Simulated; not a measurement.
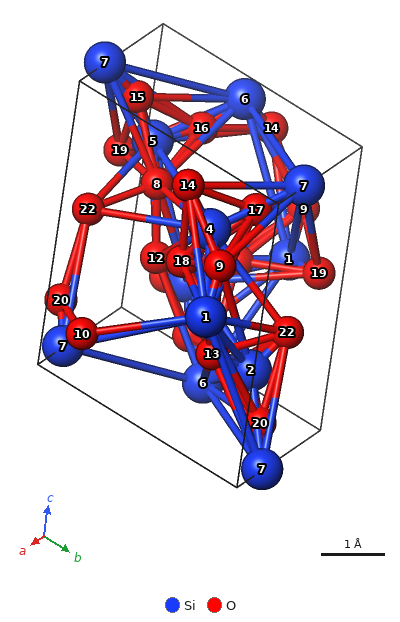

Figure 1. The input geometry (ball-and-stick view of the cell of the calculation, seen slightly off an axis; atoms are numbered from 1 in the order of the input). An atom can appear more than once, as a periodic image.

## Si₇O₁₆ (charge −1): single-point calculation

Si₇O₁₆ (defect cell, 23 atoms in the cell, total charge −1), computed with DFT, PBE, plane waves, PAW, spin-polarised.

The structure derives from a Materials Project entry. Some settings of this run were made unusual or wrong on purpose. Figures and captions count atoms from 1; the log counts them from 0 in places.

Input
```yaml
crystal:
  lattice:
    - [-2.68995013, -2.68995013, 0.0]
    - [-2.68995013, 2.68995013, 0.0]
    - [2.68995013, 0.0, -3.75657396]
  atoms:
    - { symbol: Si, position: [0.0280240474, 0.7507812007, 0.5003608817] }
    - { symbol: Si, position: [0.6187077381, 0.8534274055, 0.2730360359] }
    - { symbol: Si, position: [0.1445299687, 0.3386530655, 0.2652351331] }
    - { symbol: Si, position: [0.8460638854, 0.6482647133, 0.7280071711] }
    - { symbol: Si, position: [0.3794205114, 0.163086672, 0.7354158303] }
    - { symbol: Si, position: [0.2039161479, 0.4972429272, 0.99141275] }
    - { symbol: Si, position: [0.7128218994, 1.0046032353, 1.0094771381] }
    - { symbol: O, position: [0.4971305208, 0.2519527414, 0.6460493204], spin: 0.25 }
    - { symbol: O, position: [-0.0019946833, 0.7710273886, 0.6824835298] }
    - { symbol: O, position: [0.9353636346, 0.1604202853, 0.1655999947] }
    - { symbol: O, position: [0.3932056131, 0.693488074, 0.1571052007] }
    - { symbol: O, position: [0.3513253109, 0.2494305369, 0.3545375007], spin: 0.25 }
    - { symbol: O, position: [0.8158512671, 0.7302952987, 0.3181497523] }
    - { symbol: O, position: [-0.0003477859, 0.5707556229, 0.8798010759] }
    - { symbol: O, position: [0.5500718804, 0.1218656897, 0.9066024569] }
    - { symbol: O, position: [0.2703260004, 0.3419153271, 0.8350481089] }
    - { symbol: O, position: [0.7365058608, 0.8080710473, 0.8440054865] }
    - { symbol: O, position: [0.6877176097, 0.4854071213, 0.5119502784], spin: 0.25 }
    - { symbol: O, position: [0.1986900761, 0.9553775367, 0.5752257499] }
    - { symbol: O, position: [0.620612497, 0.9314079406, 0.1215024671] }
    - { symbol: O, position: [0.1440934634, 0.3792434794, 0.0937741707] }
    - { symbol: O, position: [0.6770409101, 0.0160219954, 0.4893365297], spin: 0.25 }
    - { symbol: O, position: [0.124475704, 0.5467327494, 0.4254228283] }
  host:
    lattice:
      - [5.0832710556, 0.0, 0.0]
      - [0.0, 5.0832710556, 0.0]
      - [0.0, 0.0, 7.0988987737]
    atoms:
      - { symbol: Si, position: [0.7060628818, 0.7060628818, 0.5] }
      - { symbol: Si, position: [0.7939371182, 0.2060628818, 0.75] }
      - { symbol: Si, position: [0.2060628818, 0.7939371182, 0.25] }
      - { symbol: Si, position: [0.2939371182, 0.2939371182, 0.0] }
      - { symbol: O, position: [0.9063931383, 0.7588500267, 0.3257041566] }
      - { symbol: O, position: [0.0936068617, 0.2411499733, 0.8257041566] }
      - { symbol: O, position: [0.7588500267, 0.9063931383, 0.6742958434] }
      - { symbol: O, position: [0.2588500267, 0.5936068617, 0.0757041566] }
      - { symbol: O, position: [0.2411499733, 0.0936068617, 0.1742958434] }
      - { symbol: O, position: [0.4063931383, 0.7411499733, 0.4242958434] }
      - { symbol: O, position: [0.5936068617, 0.2588500267, 0.9242958434] }
      - { symbol: O, position: [0.7411499733, 0.4063931383, 0.5757041566] }
total_charge: -1
basis:
  ecutwfc: 420
  xc_grid: 2
kpoints:
  mp_grid: { grid: [2, 2, 2], shift: [0.0, 0.0, 0.0] }
hamiltonian:
  xc: pbe
scf:
  occupations: { method: gaussian, width: 0.01 }
  max_iter: 75
output:
  forces: true
  eigenvalues: true
magnetization:
  spin_polarized: true
```

Run as:
```bash
dft run input.yaml --threads 4 --pin off --max-ram 10240MiB --backend cpu --events-out ev --progress --plain --runs-dir out
```

Log
```
Engine: dft, x86_64-unknown-linux-gnu
Pseudopotentials: kind: paw
Pseudopotential: Si, paw, valence charge 4, recommended cutoff 420 eV (normal), Si.paw
Pseudopotential: O, paw, valence charge 6, recommended cutoff 420 eV (normal), O.paw
Functional definition: PBE
  parameter kappa = 0.804
  parameter beta = 0.06672455060314922
  exchange = pbe_x(kappa = kappa, mu = beta*pi^2/3)
  correlation = pbe_c(beta = beta)
Crystal: 23 atoms, lattice volume = 54.364 Å³
Basis set: ecut = 420 eV, 1057 PW (Γ), exchange–correlation on 54×54×64 points (8 copies of the dense FFT grid, shifted against one another)
Bands: 86, of which v1, the nominal top of the filled ones, is band 63 counted from 1 (62 counted from 0)
Symmetry: 1 space group operations
Space group: P1 (ITA 1), of the structure as read, at distance tolerance 3.8e-5 Å
Magnetic group: BNS 1.1 (UNI 1), of the structure as read, at distance tolerance 3.8e-5 Å
k-points: 8
Non-local potential: Si, projectors of the file, l = 0: 2, l = 1: 2, l = 2: 2
Non-local potential: O, projectors of the file, l = 0: 2, l = 1: 2, l = 2: 1
PAW form: soft (Blöchl's): semilocal exchange-correlation on the pseudo side does not see the compensation charge
PAW one-centre angular grid: Si, 110 points (default); XC on 64 Gauss nodes
PAW one-centre angular grid: O, 110 points (default); XC on 64 Gauss nodes
Initial density: superposition of atomic densities (chi_scale 0.1, normalization cell, long waves kept (reshape's long-wave potential 0.02 eV rms))
Starting moments: Σ|m| = 1 μB on 4 of 23 sites
Initial wavefunctions: pseudopotential atomic-orbital guess
Functional: x = pbe(κ = 0.804, μ = 0.2195149727645171), c = pbe(β = 0.06672455060314922)
SCF iter   1: F=—  HF=-12073.062319 eV  |F-HF|=—  |Δ(HF+E_count)|=         —  Δρ=6.96e-1 (↑6.96e-1 ↓6.94e-1)  dr2=4.92e2  dr2_m=2.61e-1  M=1.000 μB ∫|m|=1.010 μB  β_m=1.00  ethr=3.10e-3  ⟨swp⟩=17.3  Hψ=13686  notcnv=0  defer=143
preconditioner: auto → Resta (q_TF=auto, 3.134 Å⁻¹)  ε∞=3.1  [insulator: Δε(μ)=0.161 eV  Ē_g=38.845 eV  σ=0.010 eV  W_gap=1.00  n_scr=30 (ndim 8)  ℏωp=56.3 eV  f_vac=0.000  D(μ)=0.00/eV (n_scr^D=0)  ε∞_Penn≈3.1]
spin=Collinear: Resta preconditioning applied to the charge; magnetization (m = ρ↑ − ρ↓) channel mixes plain (no charge-response kernel on spin).
SCF iter   2: F=—  HF=-11940.368375 eV  |F-HF|=—  |Δ(HF+E_count)|=    1.33e2  Δρ=4.33e-1 (↑4.33e-1 ↓4.29e-1)  dr2=2.11e2  dr2_m=2.55e-2  M=1.000 μB ∫|m|=1.029 μB  β_m=1.00  ethr=3.10e-3  ⟨swp⟩=7.7  Hψ=6484  notcnv=0  defer=269
SCF iter   3: F=—  HF=-11864.257037 eV  |F-HF|=—  |Δ(HF+E_count)|=    7.61e1  Δρ=1.01e-1 (↑9.79e-2 ↓1.01e-1)  dr2=6.73e0  dr2_m=2.56e-2  M=1.000 μB ∫|m|=1.038 μB  β_m=0.30  ethr=3.10e-3  ⟨swp⟩=9.8  Hψ=7910  notcnv=0  defer=271
SCF iter   4: F=—  HF=-11864.008039 eV  |F-HF|=—  |Δ(HF+E_count)|=   2.49e-1  Δρ=4.35e-2 (↑4.35e-2 ↓4.19e-2)  dr2=3.28e0  dr2_m=8.56e-3  M=1.000 μB ∫|m|=1.040 μB  β_m=1.00  ethr=3.10e-3  ⟨swp⟩=4.2  Hψ=4101  notcnv=0  defer=272
SCF iter   5: F=—  HF=-11863.791860 eV  |F-HF|=—  |Δ(HF+E_count)|=   2.16e-1  Δρ=1.36e-2 (↑1.36e-2 ↓1.32e-2)  dr2=2.10e-1  dr2_m=5.65e-4  M=1.000 μB ∫|m|=1.043 μB  β_m=0.30  ethr=2.62e-3  ⟨swp⟩=4.1  Hψ=3821  notcnv=0  defer=272
SCF iter   6: F=—  HF=-11863.735059 eV  |F-HF|=—  |Δ(HF+E_count)|=   5.68e-2  Δρ=5.52e-3 (↑5.52e-3 ↓5.42e-3)  dr2=2.31e-2  dr2_m=7.06e-4  M=1.000 μB ∫|m|=1.045 μB  β_m=0.30  ethr=1.68e-4  ⟨swp⟩=4.7  Hψ=3790  notcnv=0  defer=272
Mixer restart at iter 6: flushing history
spin-set hold released at iteration 6 (site moments contracting): the magnetisation degrees of freedom join the quasi-Newton model from the next iteration; the mixer history was flushed
SCF iter   7: F=—  HF=-11863.743920 eV  |F-HF|=—  |Δ(HF+E_count)|=   8.86e-3  Δρ=3.87e-3 (↑3.81e-3 ↓3.87e-3)  dr2=1.01e-2  dr2_m=4.74e-4  M=1.000 μB ∫|m|=1.046 μB  β_m=0.64  ethr=1.85e-5  ⟨swp⟩=5.0  Hψ=3831  notcnv=0  defer=272
SCF iter   8: F=—  HF=-11863.762358 eV  |F-HF|=—  |Δ(HF+E_count)|=   1.84e-2  Δρ=8.63e-4 (↑8.63e-4 ↓7.09e-4)  dr2=4.60e-4  dr2_m=3.87e-5  M=1.000 μB ∫|m|=1.050 μB  β_m=0.74  ethr=8.10e-6  ⟨swp⟩=5.7  Hψ=4274  notcnv=0  defer=272
SCF iter   9: F=—  HF=-11863.762864 eV  |F-HF|=—  |Δ(HF+E_count)|=   5.06e-4  Δρ=4.18e-4 (↑2.53e-4 ↓4.18e-4)  dr2=1.26e-4  dr2_m=7.30e-6  M=1.000 μB ∫|m|=1.051 μB  β_m=0.75  ethr=3.68e-7  ⟨swp⟩=4.9  Hψ=4050  notcnv=0  defer=272
SCF iter  10: F=—  HF=-11863.762842 eV  |F-HF|=—  |Δ(HF+E_count)|=   2.20e-5  Δρ=1.47e-4 (↑1.47e-4 ↓1.03e-4)  dr2=1.87e-5  dr2_m=9.47e-7  M=1.000 μB ∫|m|=1.051 μB  β_m=0.70  ethr=1.00e-7  ⟨swp⟩=4.3  Hψ=3223  notcnv=0  defer=272
SCF iter  11: F=—  HF=-11863.762790 eV  |F-HF|=—  |Δ(HF+E_count)|=   5.20e-5  Δρ=4.82e-5 (↑4.82e-5 ↓4.11e-5)  dr2=1.91e-6  dr2_m=2.87e-7  M=1.000 μB ∫|m|=1.051 μB  β_m=0.76  ethr=1.50e-8  ⟨swp⟩=4.6  Hψ=3501  notcnv=0  defer=272
SCF iter  12: F=—  HF=-11863.762790 eV  |F-HF|=—  |Δ(HF+E_count)|=   6.59e-7  Δρ=3.60e-5 (↑2.95e-5 ↓3.60e-5)  dr2=1.30e-6  dr2_m=1.29e-7  M=1.000 μB ∫|m|=1.051 μB  β_m=0.68  ethr=1.53e-9  ⟨swp⟩=4.6  Hψ=3355  notcnv=0  defer=272
SCF iter  13: F=—  HF=-11863.762790 eV  |F-HF|=—  |Δ(HF+E_count)|=   8.52e-8  Δρ=1.59e-5 (↑1.24e-5 ↓1.59e-5)  dr2=2.47e-7  dr2_m=2.45e-8  M=1.000 μB ∫|m|=1.051 μB  β_m=0.76  ethr=1.04e-9  ⟨swp⟩=2.5  Hψ=1822  notcnv=0  defer=272
SCF iter  14: F=—  HF=-11863.762790 eV  |F-HF|=—  |Δ(HF+E_count)|=   9.71e-9  Δρ=3.62e-6 (↑2.69e-6 ↓3.62e-6)  dr2=9.11e-9  dr2_m=1.97e-9  M=1.000 μB ∫|m|=1.051 μB  β_m=0.84  ethr=8.00e-11  ⟨swp⟩=41.6  Hψ=17973  notcnv=0
SCF iter  15: F=-11863.762790 eV  HF=-11863.762790 eV  |F-HF|=5.02e-10  |Δ(HF+E_count)|=  6.69e-10  Δρ=7.97e-7 (↑7.50e-7 ↓7.97e-7)  dr2=6.48e-10  dr2_m=8.87e-11  M=1.000 μB ∫|m|=1.051 μB  ethr=7.28e-12  ⟨swp⟩=5.2  Hψ=4523  notcnv=0
SCF 1 converged in 15 iterations: F = -11863.762790 eV  dr2 = 6.48e-10
  greatest PAW one-centre occupation: 1.054 electrons in one spin orbital (limit 2), on the Si atom at site 0 (counted from 0), in its partial waves of l = 0
```

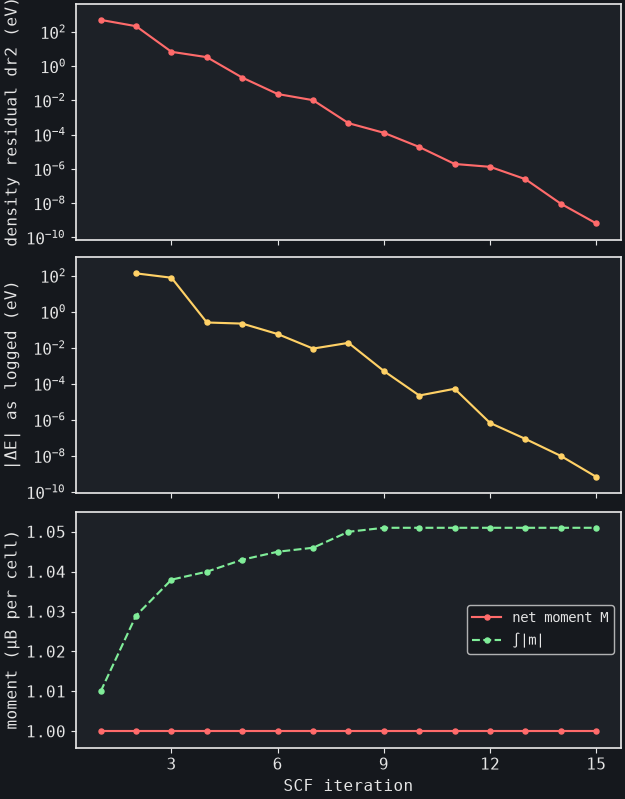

Figure 2. Convergence of the self-consistent field: density residual dr2, size of the energy change and magnetic moment against the SCF iteration. The residual falls at every step. The net moment stays at 1.0 μB per cell.

```
SCF converged after 15 iterations
Magnetization: 1.0000 μB (63.0000 up, 62.0000 down)
Absolute magnetization: 1.0553 μB (∫|ρ↑−ρ↓|, with the PAW one-centre terms)
Spin contamination: 0.0073 ħ² per cell (⟨S²⟩ above its minimum at these occupations)
Per-site moments (μB) at R_I (Å): [(0.002044200272797721, 0.35493309378571347), (0.007341313000545257, 0.3546173961087253), (0.003644906966188702, 0.3558773787264159), (0.007386446098416739, 0.35458089573518053), (0.003648280915002998, 0.3558897174271659), (0.0013957511280491303, 0.35333639189195454), (0.0013870354326352286, 0.35329641837543646), (0.05269718205435054, 0.3578187791290074), (0.018485879724442843, 0.3579025078767381), (0.01271089325345027, 0.35329641837543646), (0.0034360351505342205, 0.3542432463548275), (0.052340182588714555, 0.35780064281497437), (0.018554564347444354, 0.3579048454090685), (0.0006281476550638378, 0.35406824301167444), (0.0014620371200883035, 0.3549700645449022), (0.012734464070354626, 0.35333639189195454), (0.0034499312696866092, 0.35429190808902095), (0.09884659164545183, 0.35458089573518053), (0.0018067279309401001, 0.35493592418651637), (0.0006292370194856578, 0.35403902119940944), (0.0015014485451631933, 0.3549382425221363), (0.09806227461630371, 0.3546173961087253), (0.001792475845428965, 0.35493309378571347)]
Free energy (F): -11863.762790 eV
Harris-Foulkes:  -11863.762790 eV  (|F-HF|=5.02e-10)
Internal energy: -11863.762790 eV  (E = F + TS)
E sigma→0 (E₀):  -11863.762790 eV
Fermi energy:    42.938288 eV
--- Per-component energies (eV) ---
  E_band       = 3095.853335
  E_kinetic    = 4608.769660
  E_local      = -4850.159560  (includes V_loc(G=0)·N_el)
  E_nonlocal   = 2669.719398
  E_hartree    = 2005.828929
  E_xc         = -1777.287731
  E_vxc        = -2074.527041  (∫ρ·V_xc dr)
  E_paw        = -6723.998097  (= ΣΔE_a)
  E_vpaw       = -1269.672028  (= ΣTr[D̂ρ^β])
  E_aug_tail   = 0.065467  (compensation charges beyond the density's cutoff)
  E_ewald      = -7796.700857
  E_smearing   = -0.000000  (= −TS)
  E_closure    = -0.000000  (closes the sum)
  E_deformation_potential = -61.553770  (in the stress; not in F)
  Σ components = -11863.762790   (vs F -11863.762790, Δ=0.00e0)
--- Forces (eV/Å), atoms counted from 1 ---
  atom   1  Si    18.19800522    17.71809626    -0.11995538
  atom   2  Si    -7.40634358    22.75161280    -2.81128945
  atom   3  Si   -11.65059409   -13.39891229   -13.03700990
  atom   4  Si    21.86106500    -7.39730623     3.26402444
  atom   5  Si   -13.38974442   -11.56179025    12.85760602
  atom   6  Si    -2.76820566     0.21664850    -2.66241198
  atom   7  Si     0.01172123    -2.83164736     2.91427271
  atom   8  O   -206.66354292   -14.81216909    70.22492753
  atom   9  O    -87.41841831    20.80341440  -163.27734074
  atom  10  O     49.48131282   -36.09652208   -73.54097810
  atom  11  O     38.71925736    65.40752029   -68.39185585
  atom  12  O    -14.27221331  -206.99102461   -70.21054693
  atom  13  O     21.30547336   -88.03792800   163.79888204
  atom  14  O     82.21199969    46.13206778   -34.69611430
  atom  15  O    -18.28766607    61.26862899   -75.63045477
  atom  16  O    -37.58865382    49.91659935    73.75692298
  atom  17  O     65.74214757    38.61958794    67.81269851
  atom  18  O     78.37350451   -12.12077905   236.88308875
  atom  19  O    -74.72432715     4.49197443   104.12323180
  atom  20  O     46.06485367    82.28577881    33.61218885
  atom  21  O     61.63544609   -19.57433021    76.37182398
  atom  22  O    -12.20292479    78.07349901  -237.06758553
  atom  23  O      2.76791935   -74.86314427  -104.17406533
  max |Σ_I F_I| component: 1.25e-4 eV/Å
--- Band table (eV; the first three rows and the last of 16) ---
  k-point 0 ↑: bands = ["1.7561", "5.6697", "8.3868", "9.1538", "9.7967", "10.3946", "10.5533", "11.4465", "11.8071", "12.2846", "12.4735", "14.1388", "14.9370", "15.4144", "15.5659", "18.2970", "18.3348", "18.6830", "18.7603", "19.2512", "19.4668", "19.6124", "19.7985", "21.0648", "21.5393", "21.5750", "22.1968", "22.6964", "22.8312", "23.3345", "23.6033", "25.3989", "25.8954", "26.2038", "27.4735", "28.1115", "28.1831", "28.6383", "29.6021", "30.3220", "30.3329", "31.1028", "31.1566", "31.3095", "31.9987", "32.1798", "34.0479", "34.3555", "35.1879", "35.6171", "36.0088", "36.0726", "36.3731", "36.8398", "36.8502", "37.3185", "37.4541", "37.4933", "38.4295", "39.7381", "39.8196", "41.5924", "42.6458", "44.6736", "48.5484", "49.8174", "50.2742", "50.9735", "51.5545", "51.6387", "52.2184", "52.7948", "53.4084", "54.8910", "56.9310", "57.1485", "57.5808", "58.0418", "59.5504", "59.9808", "60.2977", "60.6607", "61.2408", "61.2659", "62.2160", "62.9245"]
  k-point 1 ↑: bands = ["2.0527", "5.6856", "5.9334", "8.5019", "9.0018", "9.7811", "13.4536", "13.7219", "14.3012", "14.3799", "14.7497", "14.8869", "15.4282", "15.4505", "15.9819", "16.1698", "16.3897", "16.5704", "16.9428", "17.4911", "17.8142", "17.9432", "17.9807", "19.3001", "21.1240", "21.7008", "22.0446", "23.4380", "24.0835", "24.4768", "25.8723", "25.9249", "26.4190", "27.9095", "28.0412", "28.5214", "29.2768", "29.3343", "30.2863", "30.5040", "30.8672", "30.9110", "31.3479", "31.8304", "31.9126", "31.9818", "33.7478", "33.8224", "34.2555", "34.4136", "35.2552", "35.5453", "35.9819", "36.0619", "36.7687", "37.0459", "37.2958", "37.6063", "38.5684", "39.5406", "39.6307", "41.0492", "42.7115", "44.4611", "47.1833", "49.7106", "51.4706", "52.0022", "52.1638", "52.6234", "52.8044", "52.8537", "54.4048", "54.5910", "55.6499", "55.8190", "56.2426", "58.2669", "58.5253", "60.3569", "61.0710", "61.3563", "62.3074", "62.9249", "63.2679", "63.4435"]
  k-point 2 ↑: bands = ["2.4503", "4.4660", "7.4736", "8.4602", "9.6406", "10.0532", "10.6726", "11.9721", "13.5095", "13.9258", "14.1884", "14.2421", "14.7559", "14.9079", "15.3147", "16.6080", "17.9243", "17.9496", "19.0548", "19.0975", "19.4046", "19.6978", "20.7031", "21.0628", "21.6165", "21.8301", "22.5867", "23.0226", "23.4533", "23.5566", "24.3294", "24.4125", "24.6094", "24.9993", "26.8155", "27.0398", "27.5855", "28.2945", "29.7730", "30.1161", "31.3352", "31.9166", "32.3250", "32.8522", "33.0949", "33.1080", "33.3365", "34.2789", "34.9473", "35.6400", "35.7960", "36.1786", "36.2301", "36.6225", "36.8029", "37.0790", "37.5031", "37.6740", "37.7721", "38.0378", "38.3017", "41.4678", "42.3731", "44.0624", "47.2365", "49.2003", "50.1579", "50.2256", "50.7807", "51.5801", "53.4329", "53.7827", "55.1680", "55.3107", "55.5116", "56.0520", "57.6758", "59.7778", "60.5169", "60.9666", "61.4806", "61.9940", "62.1550", "62.8167", "63.3248", "63.8815"]
  k-point 7 ↓: bands = ["3.0279", "5.3263", "6.8395", "7.9015", "8.5860", "8.9784", "11.1061", "12.6686", "12.7479", "13.2891", "15.1009", "15.6085", "15.9536", "16.3180", "16.8950", "17.4380", "17.9779", "18.3719", "18.5625", "18.8486", "19.0842", "19.7367", "19.9331", "20.1428", "20.3883", "21.7552", "22.5402", "23.1832", "23.6706", "24.2874", "24.7583", "25.1477", "25.8681", "26.5612", "26.7785", "27.4366", "28.0894", "28.5412", "28.7459", "29.2414", "29.4880", "30.4211", "31.6475", "32.2805", "32.7689", "33.1941", "33.7524", "34.2236", "34.4289", "34.7723", "35.5295", "36.0185", "36.3931", "36.4547", "36.9519", "37.4878", "37.6332", "37.7641", "38.2421", "39.7629", "39.9303", "41.7728", "43.5273", "45.0029", "46.2430", "47.5771", "48.1262", "50.0299", "51.4286", "53.9902", "54.7701", "55.7529", "56.3978", "57.6241", "57.8133", "58.2076", "58.9596", "58.9708", "59.7326", "60.3433", "60.9024", "61.8115", "61.9156", "62.6945", "63.0364", "63.4138"]
```

What the run reported

- outcome: converged
- electrons treated: 125
- free energy: −11863.7628 eV
- Fermi energy: 42.938 eV
- gap on the k-point mesh: 0.31 eV
- net moment of the cell: 1.00 μB
- integrated absolute moment: 1.06 μB
- largest force (length of the vector): 249.891 eV/Å
- hardware: 4 threads of Intel Xeon @ 2.50GHz (Skylake/Cascade Lake), 189 GiB of memory available, shared host
- wall time: 7.2 s (CPU time 25 s)
- peak memory: 0.45 GiB

What went wrong

This input holds a deliberate fault: a lattice far too small (`crystal.lattice`). The atoms are squeezed together and the pressure is enormous. The program still converged; that alone doesn't make its numbers results for the intended system. The cell is charged and computed with a neutralising background, so its energy and pressure depend on the cell and aren't those of a real crystal. The mesh needn't hold the band edges, so the true gap of this method can differ.
